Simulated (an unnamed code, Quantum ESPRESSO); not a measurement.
# BN (P6_3/mmc): third-order response, part 3 of 4

Which lines does BN (P6_3/mmc) show in Raman and infrared spectra?

Quantum ESPRESSO 8.0 development, patched; DFT LDA, scalar-relativistic, plane waves, PseudoDojo norm-conserving pseudopotentials.

So far. Step 6 (Linear response at Γ): The acoustic modes at Γ come out as far as 1.5 cm⁻¹ from zero, where they should vanish, a small numerical error; the Born charges miss their sum rule by 4.2e-4 e, which is good. The relaxed cell has a = 2.488, c = 6.367 Å (conventional setting).

The database entry behind the starting cell differs from later determinations by our own check (about 0.3 % short, minor phase), so it need not match the best structure at ambient conditions.

## (7) Modes with the sum rule

A rigid shift of the crystal must cost nothing, but grids and finite bases break this; the acoustic sum rule is imposed before the matrix is diagonalised again. With Born charges the intensities follow, and the static dielectric tensor.

The input, dynmat.in:

```
 &input
    fildyn='g.dyn',
    asr='crystal',
    fileig='dynmat.eig',
    lperm=.true.,
 /
```

The run is started by

```bash
$ dynmat.x -in dynmat.in > dynmat.out
```

Output:

```text
[banner, memory and clock lines left out]
Program DYNMAT v.8.0dev

     Reading Dynamical Matrix from file g.dyn
     ...Force constants read
     ...epsilon and Z* read
     ...Raman cross sections read
     Acoustic Sum Rule: || Z*(ASR) - Z*(orig)|| =    3.125185E-04
     Acoustic Sum Rule: ||dyn(ASR) - dyn(orig)||=    6.151083E-06
     A direction for q was not specified:TO-LO splitting will be absent

     Polarizability (A^3 units)
     multiply by 0.479907 for Clausius-Mossotti correction (not under assume_isolated = 'mt')
        10.602683   -0.000000   -0.000000
        -0.000000   10.602683    0.000000
        -0.000000    0.000000    5.278236

     IR activities are in (D/A)^2/amu units
     Raman activities are in A^4/amu units
     multiply Raman by 0.053043 for Clausius-Mossotti correction (not under assume_isolated = 'mt')

# mode   [cm-1]    [THz]      IR          Raman   depol.fact
    1     -0.00   -0.0000    0.0000         0.0000    0.6832
    2      0.00    0.0000    0.0000         0.0000    0.7414
    3      0.00    0.0000    0.0000         0.0000    0.7447
    4     55.20    1.6549    0.0000         0.0718    0.7500
    5     55.20    1.6549    0.0000         0.0718    0.7500
    6    128.40    3.8495    0.0000         0.0000    0.7500
    7    749.52   22.4700    5.6350         0.0000    0.7499
    8    816.44   24.4761    0.0000         0.0000    0.7489
    9   1387.98   41.6106   55.0755         0.0000    0.7500
   10   1387.98   41.6106   55.0755         0.0000    0.7500
   11   1388.06   41.6131    0.0000       354.3969    0.7500
   12   1388.06   41.6131    0.0000       354.3969    0.7500

Electronic dielectric permittivity tensor (relative, adimensional)
         4.904859   -0.000000   -0.000000
        -0.000000    4.904859    0.000000
        -0.000000    0.000000    2.943920

 ... with zone-center polar mode contributions
         6.691863    0.000000   -0.000000
         0.000000    6.691863    0.000000
        -0.000000    0.000000    3.570910

 )
[end of the log left out, with the tail of the file of modes that dynmat.x writes under the same name]
```

Read from the output:

| Property | Result |
| --- | --- |
| mean static dielectric constant | 5.652 |

Unit eigenvectors of the mass-weighted matrix after the sum rule; no LO-TO term. The modes at Γ (shares of kinetic energy by element, %):

```csv
mode,frequency (cm⁻¹),B %,N %
1,0.0,44,56
2,0.0,44,56
3,0.0,44,56
4,55.2,44,56
5,55.2,44,56
6,128.4,44,56
7,749.5,56,44
8,816.4,56,44
9,1388.0,56,44
10,1388.0,56,44
11,1388.1,56,44
12,1388.1,56,44
```

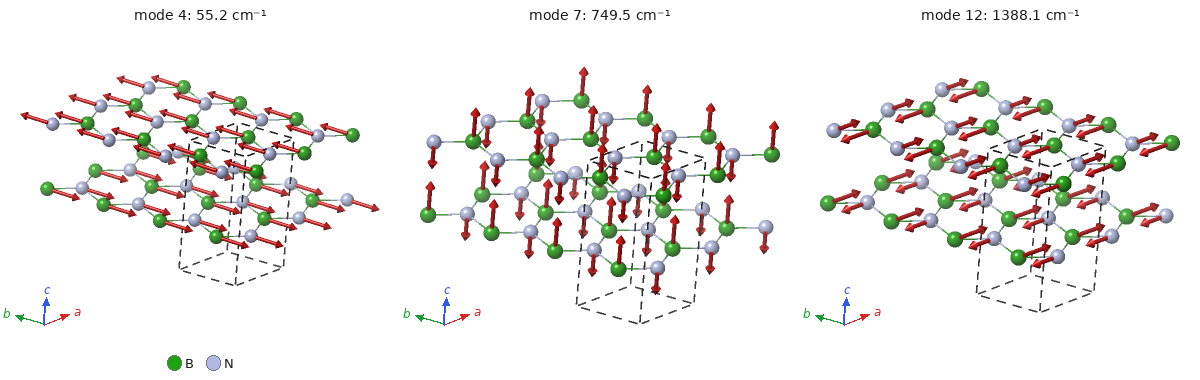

Displacement patterns of modes 4, 7 and 12 at Γ; arrows are exaggerated. 3×4×1 cells are drawn.

Degenerate modes summed, no LO-TO term. Infrared lines, with heights relative to the strongest:

| position (cm⁻¹) | lines merged | IR intensity, relative |
| --- | --- | --- |
| 55 | 2 | 0.0 |
| 128 | 1 | 0.0 |
| 750 | 1 | 5.1 |
| 816 | 1 | 0.0 |
| 1388 | 4 | 100 |

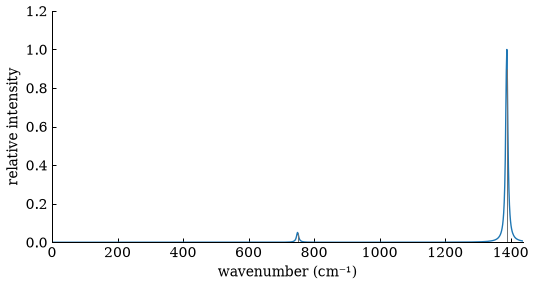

The infrared spectrum, broadened with Lorentzians of width 8 cm⁻¹; bars mark the lines.

Degenerate modes summed. Raman lines, with heights relative to the strongest:

| position (cm⁻¹) | lines merged | Raman activity, relative |
| --- | --- | --- |
| 55 | 2 | 0.0 |
| 128 | 1 | 0.0 |
| 750 | 1 | 0.0 |
| 816 | 1 | 0.0 |
| 1388 | 4 | 100 |

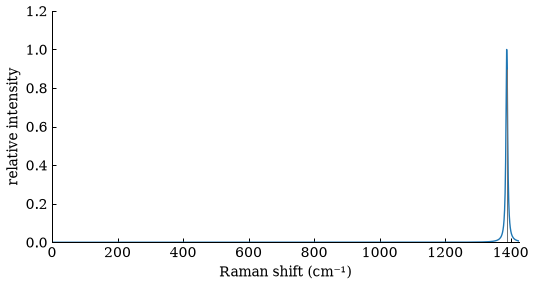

The Raman spectrum, broadened with Lorentzians of width 6 cm⁻¹; bars mark the lines.

Static dielectric tensor (ions relaxed, fixed cell):

```
6.69 0.00 0.00
0.00 6.69 0.00
0.00 0.00 3.57
```

The rule moves no optical mode by more than 0.1 cm⁻¹.

## (8) Sum rules set otherwise: a sum rule for molecules or wires on a crystal

This rule also removes rotations, which suits wires and not a crystal; it is tried to see the harm.

The input, dynmat.in:

```
 &input
    fildyn='g.dyn',
    asr='one-dim',
    fileig='dynmat.eig',
    lperm=.true.,
 /
```

The run is started by

```bash
$ dynmat.x -in dynmat.in > dynmat.out
```

Output:

```text
[banner, memory and clock lines left out]
Program DYNMAT v.8.0dev

     Reading Dynamical Matrix from file g.dyn
     ...Force constants read
     ...epsilon and Z* read
     ...Raman cross sections read
asr rotation axis in 1D system=    3
     Acoustic Sum Rule: || Z*(ASR) - Z*(orig)|| =    3.125185E-04
     Acoustic Sum Rule: ||dyn(ASR) - dyn(orig)||=    1.779916E+00
     Message from routine dynmat:
     WARNING: the charges keep any dipole. Ignore the strengths of the modes set to zero; with q typed a rigid rotation may get a frequency
     A direction for q was not specified:TO-LO splitting will be absent

     Polarizability (A^3 units)
     multiply by 0.479907 for Clausius-Mossotti correction (not under assume_isolated = 'mt')
        10.602683   -0.000000   -0.000000
        -0.000000   10.602683    0.000000
        -0.000000    0.000000    5.278236

     IR activities are in (D/A)^2/amu units
     Raman activities are in A^4/amu units
     multiply Raman by 0.053043 for Clausius-Mossotti correction (not under assume_isolated = 'mt')

# mode   [cm-1]    [THz]      IR          Raman   depol.fact
    1     -0.00   -0.0000    0.0000       247.5972    0.7500
    2      0.00    0.0000    0.0000         0.1834    0.7500
    3      0.00    0.0000    0.0000         7.4896    0.7500
    4      0.00    0.0000    0.0000        92.0432    0.7500
    5     55.20    1.6549    0.0000         0.0718    0.7500
    6     55.68    1.6692    0.0000         7.1552    0.7500
    7    128.40    3.8495    0.0000         0.0000    0.7500
    8    749.52   22.4700    5.6350         0.0000    0.7500
    9    816.44   24.4761    0.0000         0.0000    0.7496
   10   1387.98   41.6106   55.0755         0.0000    0.7500
   11   1387.98   41.6106   55.0755         0.0000    0.7500
   12   1388.06   41.6131    0.0000       354.3969    0.7500

Electronic dielectric permittivity tensor (relative, adimensional)
         4.904859   -0.000000   -0.000000
        -0.000000    4.904859    0.000000
        -0.000000    0.000000    2.943920

 ... with zone-center polar mode contributions
         6.691863    0.000000   -0.000000
         0.000000    6.691863   -0.000000
        -0.000000   -0.000000    3.570910

[end of the log left out, with the tail of the file of modes that dynmat.x writes under the same name]
```

The program raised no error, yet the settings are not those of a careful run.

The fault: a sum rule for molecules or wires on a crystal; 1 optical mode is projected out to zero frequency, as if it were a rotation.

For a crystal the rule has to be 'simple' or 'crystal'.

Zone-centre frequencies as printed; negative means imaginary. Modes:

```csv
mode,frequency (cm⁻¹)
1,0
2,0
3,0
4,0
5,55.2
6,55.68
7,128.4
8,749.5
9,816.4
10,1388
11,1388
12,1388
```

## (9) Sum rules set otherwise (asr no)

Without the rule the raw error of the acoustic modes shows.

The input, dynmat.in:

```
 &input
    fildyn='g.dyn',
    asr='no',
    fileig='dynmat.eig',
    lperm=.true.,
 /
```

The run is started by

```bash
$ dynmat.x -in dynmat.in > dynmat.out
```

Output:

```text
[banner, memory and clock lines left out]
Program DYNMAT v.8.0dev

     Reading Dynamical Matrix from file g.dyn
     ...Force constants read
     ...epsilon and Z* read
     ...Raman cross sections read
     A direction for q was not specified:TO-LO splitting will be absent

     Polarizability (A^3 units)
     multiply by 0.479907 for Clausius-Mossotti correction (not under assume_isolated = 'mt')
        10.602683   -0.000000   -0.000000
        -0.000000   10.602683    0.000000
        -0.000000    0.000000    5.278236

     IR activities are in (D/A)^2/amu units
     Raman activities are in A^4/amu units
     multiply Raman by 0.053043 for Clausius-Mossotti correction (not under assume_isolated = 'mt')

# mode   [cm-1]    [THz]      IR          Raman   depol.fact
    1      1.33    0.0398    0.0000         0.0000    0.7321
    2      1.33    0.0398    0.0000         0.0000    0.7028
    3      1.47    0.0441    0.0000         0.0000    0.7500
    4     55.20    1.6549    0.0000         0.0718    0.7500
    5     55.20    1.6549    0.0000         0.0718    0.7500
    6    128.40    3.8495    0.0000         0.0000    0.7499
    7    749.52   22.4700    5.6349         0.0000    0.7500
    8    816.44   24.4761    0.0000         0.0000    0.7474
    9   1387.98   41.6106   55.0749         0.0000    0.7500
   10   1387.98   41.6106   55.0749         0.0000    0.7500
   11   1388.06   41.6131    0.0000       354.3969    0.7500
   12   1388.06   41.6131    0.0000       354.3969    0.7500

Electronic dielectric permittivity tensor (relative, adimensional)
         4.904859   -0.000000   -0.000000
        -0.000000    4.904859    0.000000
        -0.000000    0.000000    2.943920

 ... with zone-center polar mode contributions
         6.691846   -0.000000   -0.000000
        -0.000000    6.691846   -0.000000
        -0.000000   -0.000000    3.570904

[end of the log left out, with the tail of the file of modes that dynmat.x writes under the same name]
```

Zone-centre frequencies as printed; negative means imaginary. Modes:

```csv
mode,frequency (cm⁻¹)
1,1.33
2,1.33
3,1.47
4,55.2
5,55.2
6,128.4
7,749.5
8,816.4
9,1388
10,1388
11,1388
12,1388
```

Against the first rule no mode moves by more than 1.5 cm⁻¹.

## (10) The LO-TO splitting (1 0 0)

A longitudinal polar mode sets up a macroscopic field that stiffens it; the term hangs on the direction from which q goes to zero.

The input, dynmat.in:

```
 &input
    fildyn='g.dyn',
    asr='crystal',
    fileig='dynmat.eig',
    q(1)=1.0,
    q(2)=0.0,
    q(3)=0.0,
 /
```

The run is started by

```bash
$ dynmat.x -in dynmat.in > dynmat.out
```

Output:

```text
[banner, memory and clock lines left out]
Program DYNMAT v.8.0dev

     Reading Dynamical Matrix from file g.dyn
     ...Force constants read
     ...epsilon and Z* read
     ...Raman cross sections read
     Acoustic Sum Rule: || Z*(ASR) - Z*(orig)|| =    3.125185E-04
     Acoustic Sum Rule: ||dyn(ASR) - dyn(orig)||=    6.151083E-06

     Polarizability (A^3 units)
     multiply by 0.479907 for Clausius-Mossotti correction (not under assume_isolated = 'mt')
        10.602683   -0.000000   -0.000000
        -0.000000   10.602683    0.000000
        -0.000000    0.000000    5.278236

     IR activities are in (D/A)^2/amu units
     Raman activities are in A^4/amu units
     multiply Raman by 0.053043 for Clausius-Mossotti correction (not under assume_isolated = 'mt')

# mode   [cm-1]    [THz]      IR          Raman   depol.fact
    1     -0.00   -0.0000    0.0000         0.0000    0.7481
    2     -0.00   -0.0000    0.0000         0.0000    0.7493
    3      0.00    0.0000    0.0000         0.0000    0.7397
    4     55.20    1.6549    0.0000         0.0718    0.7500
    5     55.20    1.6549    0.0000         0.0718    0.7500
    6    128.40    3.8495    0.0000         0.0000    0.7499
    7    749.52   22.4700    5.6350         0.0000    0.7500
    8    816.44   24.4761    0.0000         0.0000    0.7491
    9   1387.98   41.6106   55.0755         0.0000    0.7500
   10   1388.06   41.6131    0.0000       354.3969    0.7500
   11   1388.06   41.6131    0.0000       354.3969    0.7500
   12   1621.22   48.6031   55.0755         0.0000    0.6613

[end of the log left out, with the tail of the file of modes that dynmat.x writes under the same name]
```

Read from the output:

```
highest mode moved by the LO-TO term : 1621 cm⁻¹
```

Zone-centre frequencies as printed; negative means imaginary. Modes:

| mode | frequency (cm⁻¹) |
| --- | --- |
| 1 | 0 |
| 2 | 0 |
| 3 | 0 |
| 4 | 55.2 |
| 5 | 55.2 |
| 6 | 128.4 |
| 7 | 749.5 |
| 8 | 816.4 |
| 9 | 1388 |
| 10 | 1388 |
| 11 | 1388 |
| 12 | 1621 |

The field moves one mode, from 1388 to 1621 cm⁻¹; the others stay.

## (11) The LO-TO splitting (0 0 1)

The input, dynmat.in:

```
 &input
    fildyn='g.dyn',
    asr='crystal',
    fileig='dynmat.eig',
    q(1)=0.0,
    q(2)=0.0,
    q(3)=1.0,
 /
```

The run is started by

```bash
$ dynmat.x -in dynmat.in > dynmat.out
```

Output:

```text
[banner, memory and clock lines left out]
Program DYNMAT v.8.0dev

     Reading Dynamical Matrix from file g.dyn
     ...Force constants read
     ...epsilon and Z* read
     ...Raman cross sections read
     Acoustic Sum Rule: || Z*(ASR) - Z*(orig)|| =    3.125185E-04
     Acoustic Sum Rule: ||dyn(ASR) - dyn(orig)||=    6.151083E-06

     Polarizability (A^3 units)
     multiply by 0.479907 for Clausius-Mossotti correction (not under assume_isolated = 'mt')
        10.602683   -0.000000   -0.000000
        -0.000000   10.602683    0.000000
        -0.000000    0.000000    5.278236

     IR activities are in (D/A)^2/amu units
     Raman activities are in A^4/amu units
     multiply Raman by 0.053043 for Clausius-Mossotti correction (not under assume_isolated = 'mt')

# mode   [cm-1]    [THz]      IR          Raman   depol.fact
    1     -0.00   -0.0000    0.0000         0.0000    0.7500
    2     -0.00   -0.0000    0.0000         0.0000    0.7468
    3      0.00    0.0000    0.0000         0.0000    0.7499
    4     55.20    1.6549    0.0000         0.0718    0.7500
    5     55.20    1.6549    0.0000         0.0718    0.7500
    6    128.40    3.8495    0.0000         0.0000    0.7499
    7    816.44   24.4761    0.0000         0.0000    0.7490
    8    825.48   24.7474    5.6350         0.0000    0.7500
    9   1387.98   41.6106   55.0755         0.0000    0.7500
   10   1387.98   41.6106   55.0755         0.0000    0.7500
   11   1388.06   41.6131    0.0000       354.3969    0.7500
   12   1388.06   41.6131    0.0000       354.3969    0.7500

[end of the log left out, with the tail of the file of modes that dynmat.x writes under the same name]
```

Numbers from this step:

| Item | Value |
| --- | --- |
| highest mode moved by the LO-TO term | 825.5 cm⁻¹ |

Zone-centre frequencies as printed; negative means imaginary. Modes:

```csv
mode,frequency (cm⁻¹)
1,0
2,0
3,0
4,55.2
5,55.2
6,128.4
7,816.4
8,825.5
9,1388
10,1388
11,1388
12,1388
```

The field moves one mode, from 750 to 826 cm⁻¹; the others stay.

## (12) Modes along a direction of q (1 1 1)

The input, dynmat.in:

```
 &input
    fildyn='g.dyn',
    asr='crystal',
    fileig='dynmat.eig',
    q(1)=1.0,
    q(2)=1.0,
    q(3)=1.0,
 /
```

The run is started by

```bash
$ dynmat.x -in dynmat.in > dynmat.out
```

Output:

```text
[banners, grids, parts of the stress and lines that vanish by symmetry left out]
[banner, memory and clock lines left out]
Program DYNMAT v.8.0dev

     Reading Dynamical Matrix from file g.dyn
     ...Force constants read
     ...epsilon and Z* read
     ...Raman cross sections read
     Acoustic Sum Rule: || Z*(ASR) - Z*(orig)|| =    3.125185E-04
     Acoustic Sum Rule: ||dyn(ASR) - dyn(orig)||=    6.151083E-06

     Polarizability (A^3 units)
     multiply by 0.479907 for Clausius-Mossotti correction (not under assume_isolated = 'mt')
        10.602683   -0.000000   -0.000000
        -0.000000   10.602683    0.000000
        -0.000000    0.000000    5.278236

     IR activities are in (D/A)^2/amu units
     Raman activities are in A^4/amu units
     multiply Raman by 0.053043 for Clausius-Mossotti correction (not under assume_isolated = 'mt')

# mode   [cm-1]    [THz]      IR          Raman   depol.fact
    1     -0.00   -0.0000    0.0000         0.0000    0.7487
    2     -0.00   -0.0000    0.0000         0.0000    0.7500
[...]
11   1388.06   41.6131    0.0000       354.3969    0.7500
   12   1572.98   47.1567   54.8689         0.0000    0.7430

[end of the log left out, with the tail of the file of modes that dynmat.x writes under the same name]
```

Read from the output:

```yaml
highest_mode_moved_by_the_lo_to_term: 1573 cm⁻¹
```

Zone-centre frequencies as printed; negative means imaginary. Modes:

| mode | frequency (cm⁻¹) |
| --- | --- |
| 1 | 0 |
| 2 | 0 |
| 3 | 0 |
| 4 | 55.2 |
| 5 | 55.2 |
| 6 | 128.4 |
| 7 | 762.5 |
| 8 | 816.4 |
| 9 | 1388 |
| 10 | 1388 |
| 11 | 1388 |
| 12 | 1573 |

The field moves 2 modes; the highest of them now lies at 1573 cm⁻¹, where the highest that moved away lay at 1388.

[end of part 3 of 4]

[Host names and launcher messages were left out of these logs when they were recorded.]

[Logs are printed without paths, hosts, clocks, repeated set-up lines and the standing remarks that a program may print on its own settings, such as how far it seeks lower states.]

[Hosts, paths, dates, database ids (printed as entryN), source tags and the programs' standing remarks are cut or masked in the printed files.]
